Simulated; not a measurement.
# How NMR lines of NaFeSO₄F·2H₂O move with temperature

NaFeSO₄F·2H₂O (space group P1̄, No. 2). Its Fe ions each carry a spin of 2, and some of their spin density reaches the other nuclei. That density was computed with PBEsol (U = 4 eV on Fe), relaxed atoms and all moments parallel, and scaled down to the polarisation that a field gives above the ordering temperature, as S(S + 1)/(T − θ), with θ set to zero, which leaves the size of the shifts rough.

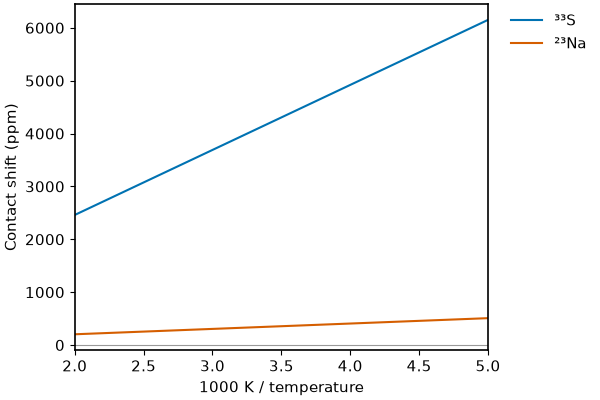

Of the nuclei drawn, S shifts most, from 5590 ppm at 220 K to 2560 ppm at 480 K. With θ = 0 the plot gives straight lines through the origin (Curie's law). Where the moments couple, real lines miss it. F, H and O are not drawn. Ordinary chemical shifts hardly change with temperature, so such a plot tells the two apart. Orbital shifts and those from an anisotropic g aren't included. The moment is taken as spin alone, though Fe in this state can carry an orbital part. The structure is taken as given: this run doesn't tell whether it is the form that the compound takes at room conditions.

Measured cost: 44 s on 8 threads of Arm Neoverse V1, shared host (SCF and fields at the nuclei, PBEsol+U, spin-polarised, NaFeH4SO6F, 28 atoms, k-mesh 4×3×3, cutoff 420 eV).
